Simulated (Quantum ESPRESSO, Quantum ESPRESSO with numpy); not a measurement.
# Band extrema and thermoelectric coefficients of Ca2Ge, part 5 of 5

Aim: where do the bands of Ca2Ge have their extrema, how heavy are electrons and holes, and what Seebeck coefficient follows?

Quantum ESPRESSO 7.5; DFT LDA, scalar-relativistic, plane waves, PseudoDojo norm-conserving pseudopotentials.

So far, gap on the ground-state mesh (eV): step 2 (a first look on a coarse mesh) 0.540; step 3 (relaxation) 0.449. The relaxed cell has a = 7.010 Å (conventional setting).

## (7) Curvature at the band edges

Central differences along 13 directions give the curvature at each extremum. Two step lengths are used, which the caption names.

The input, bands.in:

```
&control
  verbosity = 'high'
   calculation = 'bands'
   prefix = 'x'
   outdir = './tmp'
   pseudo_dir = './pseudo'
/
&system
  nbnd = 26
   ibrav = 0
   nat = 3
   ntyp = 2
   ecutwfc = 78.0
   occupations = 'fixed'
/
&electrons
  diago_full_acc = .true.
  diago_thr_init = 1.0d-9
   conv_thr = 1.0d-12
   mixing_beta = 0.7
   electron_maxstep = 100
/
ATOMIC_SPECIES
 Ca     40.0780  Ca.upf
 Ge     72.6300  Ge.upf
CELL_PARAMETERS angstrom
     0.000000000    3.505170264    3.505170264
     3.505170264    0.000000000    3.505170264
     3.505170264    3.505170264    0.000000000
ATOMIC_POSITIONS crystal
 Ca     0.750000000   0.750000000   0.750000000
 Ca     0.250000000   0.250000000   0.250000000
 Ge     0.000000000   0.000000000   0.000000000
K_POINTS crystal
 159
   0.000000000 -0.500000000 -0.500000000 1
   0.000000000 -0.477685393 -0.477685393 1
   0.022314607 -0.500000000 -0.477685393 1
   0.022314607 -0.477685393 -0.500000000 1
   0.015778810 -0.484221190 -0.468442380 1
  -0.015778810 -0.484221190 -0.500000000 1
   0.015778810 -0.468442380 -0.484221190 1
  -0.015778810 -0.500000000 -0.484221190 1
      [... 151 more points cut here ...]
```

Run with:

```bash
OMP_NUM_THREADS=1 mpirun -n 4 pw.x -nk 4 -in bands.in > bands.out
```

What it wrote:

```text
[banner, memory and clock lines left out]
Program PWSCF v.7.5

     Atomic positions and unit cell read from directory:
     ./tmp/x.save/

     Message from routine setup:
     using ibrav=0 with symmetry is DISCOURAGED, use correct ibrav instead

     G-vector sticks info

     bravais-lattice index     =            0
     lattice parameter (alat)  =       9.3675  a.u.
     unit-cell volume          =     581.2379 (a.u.)^3
     number of atoms/cell      =            3
     number of atomic types    =            2
     number of electrons       =        34.00
     number of Kohn-Sham states=           26
     kinetic-energy cutoff     =      78.0000  Ry
     charge density cutoff     =     312.0000  Ry
     Exchange-correlation= SLA  PW   NOGX NOGC
                           (   1   4   0   0   0   0   0)

     celldm(1)=   9.367485  celldm(2)=   0.000000  celldm(3)=   0.000000
     celldm(4)=   0.000000  celldm(5)=   0.000000  celldm(6)=   0.000000

     crystal axes: (cart. coord. in units of alat)
               a(1) = (   0.000000   0.707107   0.707107 )
               a(2) = (   0.707107   0.000000   0.707107 )
               a(3) = (   0.707107   0.707107   0.000000 )

     reciprocal axes: (cart. coord. in units 2 pi/alat)
               b(1) = ( -0.707107  0.707107  0.707107 )
               b(2) = (  0.707107 -0.707107  0.707107 )
               b(3) = (  0.707107  0.707107 -0.707107 )

     PseudoPot. # 1 for Ca read from file:
     ./pseudo/Ca.upf
     Pseudo is Norm-conserving + core correction, Zval = 10.0
     Using radial grid of 1724 points,  6 beta functions with:
                l(1) =   0
                l(2) =   0
                l(3) =   1
                l(4) =   1
                l(5) =   2
                l(6) =   2

     PseudoPot. # 2 for Ge read from file:
     ./pseudo/Ge.upf
     Pseudo is Norm-conserving + core correction, Zval = 14.0
     Using radial grid of 1524 points,  6 beta functions with:
                l(1) =   0
                l(2) =   0
                l(3) =   1
                l(4) =   1
                l(5) =   2
                l(6) =   2

     atomic species   valence    mass     pseudopotential
     Ca               10.00    40.07800     Ca( 1.00)
     Ge               14.00    72.63000     Ge( 1.00)

     48 Sym. Ops., with inversion, found

   Cartesian axes

     site n.     atom                  positions (alat units)
         1        Ca     tau(   1) = (   1.0606602   1.0606602   1.0606602  )
         2        Ca     tau(   2) = (   0.3535534   0.3535534   0.3535534  )
         3        Ge     tau(   3) = (   0.0000000   0.0000000   0.0000000  )

   Crystallographic axes

     site n.     atom                  positions (cryst. coord.)
         1        Ca     tau(   1) = (  0.7500000  0.7500000  0.7500000  )
         2        Ca     tau(   2) = (  0.2500000  0.2500000  0.2500000  )
         3        Ge     tau(   3) = (  0.0000000  0.0000000  0.0000000  )

     number of k points=   159
                       cart. coord. in units 2pi/alat
        k(    1) = (  -0.7071068   0.0000000   0.0000000), wk =   0.0125786
        k(    2) = (  -0.6755492   0.0000000  -0.0000000), wk =   0.0125786
        k(    3) = (  -0.7071068   0.0315576   0.0000000), wk =   0.0125786
        k(    4) = (  -0.7071068   0.0000000   0.0315576), wk =   0.0125786
        k(    5) = (  -0.6847922   0.0223146  -0.0000000), wk =   0.0125786
        k(    6) = (  -0.6847922  -0.0223146  -0.0000000), wk =   0.0125786
        [...]

                       cryst. coord.
        k(    1) = (   0.0000000  -0.5000000  -0.5000000), wk =   0.0125786
        k(    2) = (   0.0000000  -0.4776854  -0.4776854), wk =   0.0125786
        k(    3) = (   0.0223146  -0.5000000  -0.4776854), wk =   0.0125786
        k(    4) = (   0.0223146  -0.4776854  -0.5000000), wk =   0.0125786
        k(    5) = (   0.0157788  -0.4842212  -0.4684424), wk =   0.0125786
        k(    6) = (  -0.0157788  -0.4842212  -0.5000000), wk =   0.0125786
        [...]

     Dense  grid:    54097 G-vectors     FFT dimensions: (  54,  54,  54)

     Dynamical RAM for                 wfc:       2.68 MB

     Dynamical RAM for     wfc (w. buffer):       2.68 MB

     Dynamical RAM for           str. fact:       1.65 MB

     Dynamical RAM for           local pot:       0.00 MB

     Dynamical RAM for          nlocal pot:       5.57 MB

     Dynamical RAM for                qrad:       2.84 MB

     Dynamical RAM for          rho,v,vnew:       6.08 MB

     Dynamical RAM for           G-vectors:       3.51 MB

     Dynamical RAM for          h,s,v(r/c):       0.12 MB

     Dynamical RAM for          <psi|beta>:       0.02 MB

     Dynamical RAM for                 psi:       5.37 MB

     Dynamical RAM for                hpsi:       5.37 MB

     Dynamical RAM for      wfcinit/wfcrot:       5.38 MB

     The potential is recalculated from file :
     ./tmp/x.save/charge-density

     Starting wfcs are   19 randomized atomic wfcs +    7 random wfcs

     Band Structure Calculation
     Davidson diagonalization with overlap

     Computing kpt #:     1  of    40 on this pool

     Computing kpt #:     2  of    40 on this pool

     Computing kpt #:     3  of    40 on this pool

     Computing kpt #:     4  of    40 on this pool

     Computing kpt #:     5  of    40 on this pool

     Computing kpt #:     6  of    40 on this pool

     Computing kpt #:     7  of    40 on this pool

     Computing kpt #:     8  of    40 on this pool

     Computing kpt #:     9  of    40 on this pool

     Computing kpt #:    10  of    40 on this pool

     Computing kpt #:    11  of    40 on this pool

     Computing kpt #:    12  of    40 on this pool

     Computing kpt #:    13  of    40 on this pool

     Computing kpt #:    14  of    40 on this pool

     Computing kpt #:    15  of    40 on this pool

     Computing kpt #:    16  of    40 on this pool

[...]
Computing kpt #:    33  of    40 on this pool

     Computing kpt #:    34  of    40 on this pool

     Computing kpt #:    35  of    40 on this pool

     Computing kpt #:    36  of    40 on this pool

     Computing kpt #:    37  of    40 on this pool

     Computing kpt #:    38  of    40 on this pool

     Computing kpt #:    39  of    40 on this pool

     Computing kpt #:    40  of    40 on this pool

     ethr =  1.00E-09,  avg # of iterations = 67.7

     End of band structure calculation

          k =-0.7071 0.0000 0.0000 (  6782 PWs)   bands (ev):

   -33.5905 -33.5702 -16.0923 -16.0923 -16.0854 -16.0720 -16.0694 -15.0153
   -14.9760 -14.9760 -14.7341 -14.7341 -14.7214  -0.1422   4.4430   6.5487
     6.5487   6.9977   8.2477   9.0086  10.4886  10.4886  10.7248  10.7248
    12.0572  12.5429

          k =-0.6755 0.0000-0.0000 (  6766 PWs)   bands (ev):

   -33.5906 -33.5701 -16.0924 -16.0924 -16.0854 -16.0720 -16.0694 -15.0141
   -14.9757 -14.9757 -14.7343 -14.7343 -14.7224  -0.1465   4.4453   6.5461
     6.5461   7.0099   8.2585   9.0045  10.4806  10.4806  10.7419  10.7419
    12.0564  12.5293

          k =-0.7071 0.0316 0.0000 (  6766 PWs)   bands (ev):

   -33.5904 -33.5703 -16.0923 -16.0923 -16.0854 -16.0720 -16.0694 -15.0151
   -14.9762 -14.9748 -14.7353 -14.7341 -14.7214  -0.1421   4.4499   6.5273
     6.5357   7.0150   8.2664   9.0120  10.4797  10.4873  10.7185  10.7296
    12.0487  12.5451

          k =-0.7071 0.0000 0.0316 (  6766 PWs)   bands (ev):

   -33.5904 -33.5703 -16.0923 -16.0923 -16.0854 -16.0720 -16.0694 -15.0151
   -14.9762 -14.9748 -14.7353 -14.7341 -14.7214  -0.1421   4.4499   6.5273
     6.5357   7.0150   8.2664   9.0120  10.4797  10.4873  10.7185  10.7296
    12.0487  12.5451

     [... levels at further points cut ...]
          k =-0.6707-0.0364-0.0364 (  6770 PWs)   bands (ev):

   -33.5904 -33.5703 -16.0924 -16.0923 -16.0856 -16.0720 -16.0694 -15.0132
   -14.9744 -14.9743 -14.7361 -14.7356 -14.7229  -0.1478   4.4643   6.4633
     6.5445   7.0532   8.3103   9.0122  10.4496  10.4816  10.7362  10.7516
    12.0331  12.5311

     XML data file, pseudopotentials, collected wavefunctions
```

Run time: 2.2 min. Hardware: 4 MPI ranks of Arm Neoverse V2, shared host; peak memory 0.09 GiB.

Numbers from this step:

```
gap                             : 0.449 eV
least direct gap at the extrema : 0.449 eV
```

Principal masses from central differences at 0.008 and 0.03 1/Å; none where several bands meet, where no mass tensor could be fitted or where the gap at the point is too small for a parabola; 0.04 and 0.08 1/Å away from Γ, extrapolated to zero step, since the plane-wave count jumps with k. Band extrema:

```tsv
band	point	k1	k2	k3	valleys in the zone	degeneracy	E - E_VBM (eV)	direct gap there (eV)	m1 (m_e)	m2 (m_e)	m3 (m_e)	DOS mass of one valley (m_e)	conductivity mass (m_e)	non-parabolicity (1/eV)
conduction	X	0	-0.5	-0.5	3	1	0.449	0.449	0.346	0.346	0.495	0.39	0.385	-
conduction	Γ	0	0	0	1	1	1.407	1.942	0.185	0.185	0.185	0.185	0.185	-
valence	X	0	-0.5	-0.5	3	2	0	0.449	-	-	-	-	-	-
```

Cartesian directions of the cell. Directional masses, by row:

```tsv
band	point	branch from the edge	offset from the edge (eV)	m along 100 (m_e)	m along 010 (m_e)	m along 001 (m_e)	m along 110 (m_e)	m along 101 (m_e)	m along 011 (m_e)	m along 111 (m_e)
conduction	X	1	0	0.497	0.343	0.343	0.406	0.406	0.349	0.385
conduction	Γ	1	0	0.185	0.185	0.185	0.185	0.185	0.185	0.185
valence	X	1	0	2.35	0.454	0.454	0.759	0.759	20.4	5.73
valence	X	2	0	2.35	0.281	0.281	0.502	0.502	0.176	0.254
```

The band alignment (eV, zero at the valence-band maximum):

```tsv
	energy (eV)
conduction X	0.45
conduction Γ	1.41
valence X	0.00
valence X	0.00
```

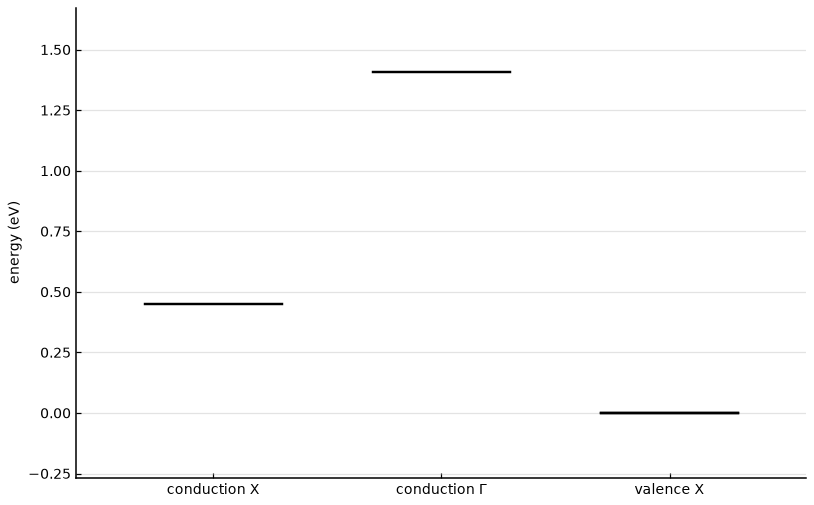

Band alignment.

The refined gap is 0.449 eV, within a few meV of the value on the ground-state mesh.

## (8) Transport from the interpolated bands

Boltzmann transport with one relaxation time: doping only moves the chemical potential, and τ drops out of the Seebeck and Hall coefficients.

This step: DFT LDA, scalar-relativistic, plane waves, PseudoDojo norm-conserving pseudopotentials (Quantum ESPRESSO with numpy post-processing).

Numbers from this step:

```yaml
hole_density_of_states_mass_at_300_k: 8.35 m_e, all valleys
electron_density_of_states_mass_at_300_k: 0.916 m_e, all valleys; rough where light
gap_used: 0.449 eV
```

Rigid bands, constant relaxation time; rows that the mesh does not resolve are left out; x, y and z agree. Transport, by row, the first 40 of 48 rows:

```tsv
T (K)	doping (cm^-3, + holes)	mu - E_VBM (eV)	S x (uV/K)	sigma/tau x (1/(Ω m s))	kappa_e/tau x (W/(m K s))	S² sigma/tau x (W/(m K² s))	R_H, B along z (cm³/C)	Lorenz number (1e-8 V²/K²)	conductivity mass (m_e)	minority/majority carriers	mean S with tau ~ 1/DOS (uV/K)
300	-1.00e21	0.7392	-38.5	3.71e19	2.65e14	5.49e10	-0.00615	2.38	0.759	2.30e-13	-12.2
300	-3.00e20	0.598	-70.1	1.38e19	9.42e13	6.76e10	-0.0205	2.28	0.614	1.80e-10	-30.5
300	-1.00e20	0.521	-120.2	5.24e18	3.31e13	7.57e10	-0.0621	2.11	0.538	1.10e-8	-71.9
300	-3.00e19	0.4678	-200.1	1.69e18	9.90e12	6.77e10	-0.208	1.95	0.5	2.80e-7	-146.3
300	-1.00e19	0.4323	-286.5	5.79e17	3.27e12	4.75e10	-0.623	1.88	0.487	3.30e-6	-230.3
300	-3.00e18	0.3986	-387.2	1.76e17	9.79e11	2.63e10	-2.08	1.86	0.482	4.10e-5	-329.8
300	-1.00e18	0.3695	-480.7	5.87e16	3.35e11	1.36e10	-6.23	1.9	0.48	3.80e-4	-423.2
300	-1.00e17	0.3105	-648.1	6.18e15	1.31e11	2.60e9	-58.2	7.06	-	0.035	-616.9
300	1.00e17	0.2242	792.6	2.76e15	2.29e11	1.74e9	13.2	27.6	-	0.036	-339.7
300	1.00e18	0.1656	744.7	2.46e16	1.27e11	1.36e10	2.86	1.73	1.15	3.80e-4	645.8
300	3.00e18	0.1372	651.6	7.37e16	3.17e11	3.13e10	0.96	1.43	1.15	4.20e-5	587
300	1.00e19	0.1059	548.2	2.45e17	1.03e12	7.37e10	0.288	1.4	1.15	3.80e-6	487.5
300	3.00e19	0.0773	453.8	7.34e17	3.08e12	1.51e11	0.0962	1.4	1.15	4.20e-7	393.4
300	1.00e20	0.0453	351.1	2.42e18	1.02e13	2.98e11	0.029	1.41	1.16	3.60e-8	290.6
300	3.00e20	0.0145	259.2	7.04e18	3.03e13	4.73e11	0.00979	1.43	1.2	3.70e-9	198.6
300	1.00e21	-0.0242	165.1	2.11e19	9.54e13	5.75e11	0.00312	1.51	1.34	2.50e-10	103.7
600	-1.00e21	0.7264	-75.4	3.59e19	4.82e14	2.04e11	-0.00622	2.24	0.784	1.70e-6	-26.4
600	-3.00e20	0.5769	-131.1	1.29e19	1.63e14	2.22e11	-0.0208	2.1	0.654	1.00e-4	-71.2
600	-1.00e20	0.4862	-201.8	4.73e18	5.83e13	1.92e11	-0.0627	2.06	0.597	0.0018	-137.8
600	-3.00e19	0.4114	-285.4	1.52e18	2.63e13	1.24e11	-0.202	2.88	0.569	0.025	-227.4
600	-1.00e19	0.3592	-315.8	6.33e17	2.99e13	6.32e10	-0.467	7.86	-	0.17	-302.3
600	-3.00e18	0.3284	-259.5	3.96e17	4.15e13	2.67e10	-0.66	17.4	-	0.56	-345.9
600	-1.00e18	0.3183	-215.4	3.50e17	4.60e13	1.62e10	-0.691	21.9	-	0.82	-358.8
600	-1.00e17	0.3137	-190	3.33e17	4.80e13	1.20e10	-0.693	24.1	-	0.98	-364.3
600	1.00e17	0.3127	-183.9	3.29e17	4.85e13	1.11e10	-0.693	24.5	-	0.98	-365.5
600	1.00e18	0.3081	-154.5	3.15e17	5.04e13	7.52e9	-0.685	26.6	-	0.82	-370.5
600	3.00e18	0.2981	-79.9	2.93e17	5.38e13	1.87e9	-0.633	30.6	-	0.56	-379.9
600	1.00e19	0.2683	186.2	2.88e17	5.46e13	9.97e9	-0.277	31.7	-	0.18	-385.1
600	3.00e19	0.2201	437.1	4.95e17	3.39e13	9.45e10	0.0641	11.4	1.76	0.028	-221
600	1.00e20	0.1587	424.5	1.47e18	2.02e13	2.65e11	0.0418	2.29	1.92	0.0026	205.4
600	3.00e20	0.1007	339.9	4.30e18	3.31e13	4.97e11	0.015	1.28	1.97	2.90e-4	272
600	1.00e21	0.0341	240	1.35e19	9.76e13	7.79e11	0.00474	1.2	2.08	2.40e-5	196.6
900	-1.00e21	0.7044	-108.7	3.41e19	6.43e14	4.03e11	-0.00632	2.1	0.827	4.80e-4	-45.7
900	-3.00e20	0.5427	-175.6	1.21e19	2.48e14	3.73e11	-0.0208	2.28	0.708	0.013	-108.4
900	-1.00e20	0.4428	-222.8	4.95e18	1.91e14	2.46e11	-0.0523	4.29	-	0.12	-176.2
900	-3.00e19	0.3848	-203.5	2.87e18	2.47e14	1.19e11	-0.0826	9.57	-	0.49	-223.5
900	-1.00e19	0.3657	-173.8	2.46e18	2.78e14	7.42e10	-0.0893	12.6	-	0.79	-238.6
900	-3.00e18	0.359	-159.3	2.34e18	2.89e14	5.94e10	-0.0904	13.7	-	0.93	-243.8
900	-1.00e18	0.3571	-154.8	2.31e18	2.92e14	5.53e10	-0.0905	14.1	-	0.98	-245.2
900	-1.00e17	0.3563	-152.7	2.30e18	2.93e14	5.35e10	-0.0906	14.2	-	1	-245.8
```

Mean of the diagonal. Table of Seebeck coefficient by p-type doping:

```tsv
p-type doping (cm^-3)	300 K (μV/K)	600 K (μV/K)	900 K (μV/K)
1.0e17	793	-184	-152
1.0e18	745	-154	-150
3.0e18	652	-79.9	-145
1.0e19	548	186	-127
3.0e19	454	437	-65.3
1.0e20	351	424	151
3.0e20	259	340	316
1.0e21	165	240	274
```

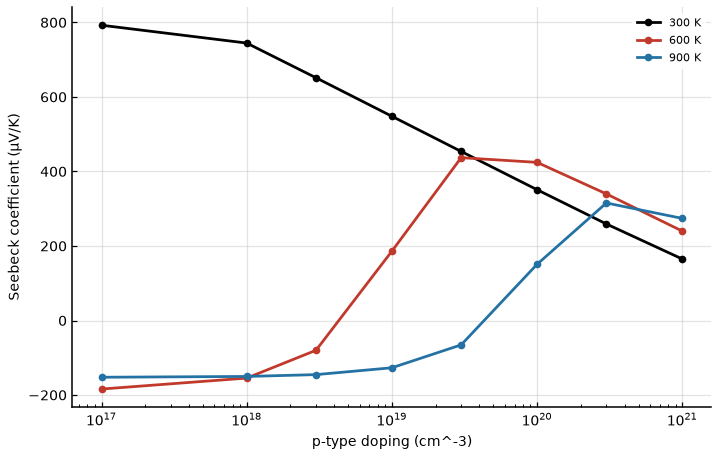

Seebeck coefficient against p-type doping.

The density of states has structure finer than the step of the table below, so its rows give means over 0.25 eV, whole bins alone (the curve runs from -1.5 to 1.94 eV). Peaks (eV: height): -0.400: 6.13, -0.140: 12.8, 1.840: 3.25.

Table of density of states by energy, zero at the valence-band maximum; means over each step:

```tsv
energy (eV)	density of states (states/eV/cell)
-1.25	0.749
-1.00	1.24
-0.75	1.65
-0.50	3.60
-0.25	6.73
0.00	2.51
0.25	0
0.50	0.129
0.75	0.597
1.00	1.41
1.25	1.47
1.50	1.38
1.75	2.24
```

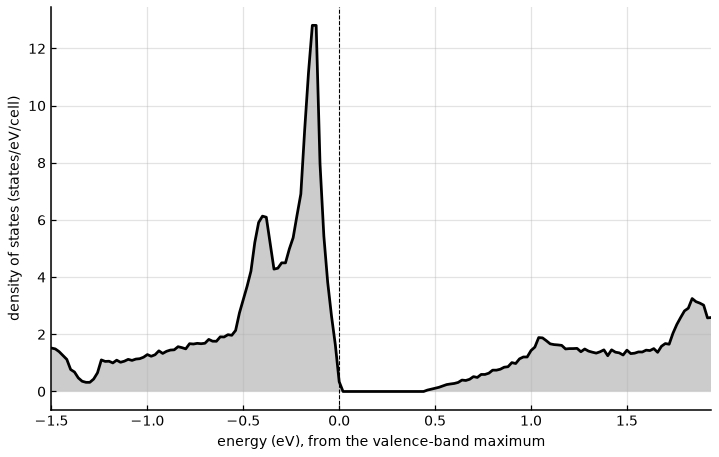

Density of states, plotted against energy.

The hot, lightly doped rows show conduction by both carriers. Its onset is set by the gap, which a semilocal level does not get right.

Settings: bands on 14×14×14 points, 692 star functions (5 a point), sums on 90×90×90; no shift of the gap.

The thermal density-of-states mass of electrons, 0.92 mₑ, differs from 0.81 mₑ from the curvature and the valley count: higher valleys or non-parabolic bands add states within kT.

## (9) Summary of results

| Property | Result |
| --- | --- |
| gap | 0.449 eV, direct |
| valence-band maximum | X |
| conduction-band minimum | X |
| electron masses (mₑ) | 0.346, 0.346, 0.495 |
| electron valleys | 3 |
| hole valleys | 3 |
| hole masses along [100], from the top branch down (mₑ) | 2.35, 2.35 |
| hole masses along [111], from the top branch down (mₑ) | 5.73, 0.254 |
| Seebeck coefficient at 300 K, n-type 1e19 cm⁻³ (x, y, z) | -286, -286, -286 µV/K |
| Seebeck coefficient at 300 K, p-type 1e19 cm⁻³ (x, y, z) | 548, 548, 548 µV/K |

Ca2Ge has a direct gap of 0.45 eV at this level, from X to X, with conductivity masses of 0.39 mₑ (from the curvature) for electrons and 1.1 mₑ (thermal average) for holes. The valence top is 2-fold degenerate, so holes have several branches whose masses depend on direction. At 1e20 cm⁻³ and 300 K the power factor over τ is larger for holes, by a factor of 3.9; equal relaxation times are assumed, which favours heavy bands. At low doping and high temperature, carriers excited across this gap cut the Seebeck coefficient and raise the Lorenz number. Semilocal functionals usually give gaps that are too small, and light masses that are too light along with them. Spin–orbit coupling is left out, which can shift and split bands of the heavier elements.

[Launcher and loader lines and one remark on files are left out of these logs.]

[Logs are printed without paths, hosts, clocks, repeated set-up lines and the standing remarks that a program may print on its own settings, such as how far it seeks lower states.]

[Hosts, paths, dates, database ids (printed as entryN), source tags and the programs' standing remarks are cut or masked in the printed files.]
